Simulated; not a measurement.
# Co3C: one candidate structure

Where does Co3C go from the start given, structure listed in a database for this formula (Pnma, No. 62)?

Method: DFT PBE, scalar-relativistic, plane waves, PAW.

### Step 1. Starting point

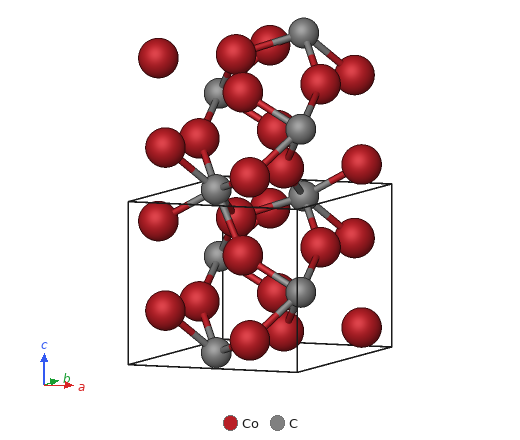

The starting structure, seen slightly off an axis (cobalt red, carbon grey). 1×1×2 cells are drawn.

Coordinates:

```xyz
16
Lattice="4.9387 0.0000 0.0000 0.0000 6.6967 0.0000 0.0000 0.0000 4.4339" Properties=species:S:1:pos:R:3 pbc="T T T"
Co    4.0488    6.2294    2.9726
Co    3.3593    0.4673    0.7557
Co    1.5794    3.8156    3.6782
Co    0.8899    2.8811    1.4613
Co    0.1874    1.6742    3.7397
Co    2.2819    5.0225    1.5228
Co    2.6568    1.6742    2.9111
Co    4.7513    5.0225    0.6942
Co    4.0488    3.8156    2.9726
Co    3.3593    2.8811    0.7557
Co    1.5794    6.2294    3.6782
Co    0.8899    0.4673    1.4613
C     0.5900    5.0225    2.4540
C     1.8794    1.6742    0.2370
C     3.0593    5.0225    4.1968
C     4.3488    1.6742    1.9799
```

### Step 2. Probe: one point at the start

The input, input.yaml:

```yaml
crystal:
  lattice:
    - [4.938728, 0.0, 0.0]
    - [0.0, 6.696696, 0.0]
    - [0.0, 0.0, 4.433886]
  atoms:
    - { symbol: Co, position: [0.819803, 0.930222, 0.670427], spin: 3.0 }
    - { symbol: Co, position: [0.680197, 0.069778, 0.170427], spin: 3.0 }
    - { symbol: Co, position: [0.319803, 0.569778, 0.829573], spin: 3.0 }
    - { symbol: Co, position: [0.180197, 0.430222, 0.329573], spin: 3.0 }
    - { symbol: Co, position: [0.037948, 0.25, 0.843439], spin: 3.0 }
    - { symbol: Co, position: [0.462052, 0.75, 0.343439], spin: 3.0 }
    - { symbol: Co, position: [0.537948, 0.25, 0.656561], spin: 3.0 }
    - { symbol: Co, position: [0.962052, 0.75, 0.156561], spin: 3.0 }
    - { symbol: Co, position: [0.819803, 0.569778, 0.670427], spin: 3.0 }
    - { symbol: Co, position: [0.680197, 0.430222, 0.170427], spin: 3.0 }
    - { symbol: Co, position: [0.319803, 0.930222, 0.829573], spin: 3.0 }
    - { symbol: Co, position: [0.180197, 0.069778, 0.329573], spin: 3.0 }
    - { symbol: C, position: [0.119457, 0.75, 0.553463] }
    - { symbol: C, position: [0.380543, 0.25, 0.053463] }
    - { symbol: C, position: [0.619457, 0.75, 0.946537] }
    - { symbol: C, position: [0.880543, 0.25, 0.446537] }
basis:
  ecutwfc: 420
kpoints:
  mp_grid: { grid: [4, 4, 4] }
hamiltonian:
  xc: pbe
scf:
  occupations: { method: gaussian, width: 0.1 }
  lower_state_search: "off"
output:
  forces: true
  stress: true
  eigenvalues: true
  populations: true
magnetization:
  spin_polarized: true
```

Command:

```bash
dft run input.yaml --threads 4 --pin off --max-ram 8192MiB --backend cpu --events-out ev --progress --plain --runs-dir out
```

Standard output, shortened:

```text
Warning: RAYON_NUM_THREADS=4 ignored (pool sized by the plan → 4); use --threads N
[...]
Pseudopotentials: kind: paw
Pseudopotential: Co, paw, valence charge 17, recommended cutoff 420 eV (normal), Co.paw
Pseudopotential: C, paw, valence charge 4, recommended cutoff 420 eV (normal), C.paw
Functional definition: PBE
[...]
Crystal: 16 atoms, lattice volume = 146.643 Å³
Basis set: ecut = 420 eV, 2865 PW (Γ), exchange–correlation on 72×90×60 points (8 copies of the dense FFT grid, shifted against one another)
Bands: 154, of which v1, the nominal top of the filled ones, is band 110 counted from 1 (109 counted from 0)
Symmetry: 8 space group operations
Space group: Pnma (ITA 62), of the structure as read, at distance tolerance 5.3e-5 Å
[...]
        0.000000      -0.799682       0.000000
        0.000000       0.000000      -0.801767
  P = ⅓ Tr σ = -0.8794 GPa (-8.794 kbar)
--- Band table (eV; the first three rows and the last of 54) ---
[...]
--- Löwdin populations: 16 sites ---
  site symbol       q [e]    m [muB]
     0     Co     16.5199     1.1270
     1     Co     16.5199     1.1270
     2     Co     16.5199     1.1270
     3     Co     16.5199     1.1270
     4     Co     16.5579     1.0256
     5     Co     16.5579     1.0256
     6     Co     16.5579     1.0256
     7     Co     16.5579     1.0256
     8     Co     16.5199     1.1270
     9     Co     16.5199     1.1270
    10     Co     16.5199     1.1270
    11     Co     16.5199     1.1270
    12      C      4.8698    -0.0649
    13      C      4.8698    -0.0649
    14      C      4.8698    -0.0649
    15      C      4.8698    -0.0649
  spilling = 0.009681 (of n_electrons = 220.000000)
```

Wall time 49 s (4 threads of Arm Neoverse V1, shared host); peak memory 1.3 GiB.

Site by site:

```csv
atom,moment in the atom's sphere (μB),Löwdin electrons
Co1,1.10,16.52
Co2,1.10,16.52
Co3,1.10,16.52
Co4,1.10,16.52
Co5,0.99,16.56
Co6,0.99,16.56
Co7,0.99,16.56
Co8,0.99,16.56
Co9,1.10,16.52
Co10,1.10,16.52
Co11,1.10,16.52
Co12,1.10,16.52
C13,-0.06,4.87
C14,-0.06,4.87
C15,-0.06,4.87
C16,-0.06,4.87
```

The Löwdin counts miss 2.13 of the 220 electrons, which the atomic orbitals do not span, so they are no charges.

Read-out: pressure -0.9 GPa, largest force 0.08 eV/Å, gap on this mesh none (metal). By this gap the next run takes a mesh of 8×6×8.

[end of part 1 of 3]
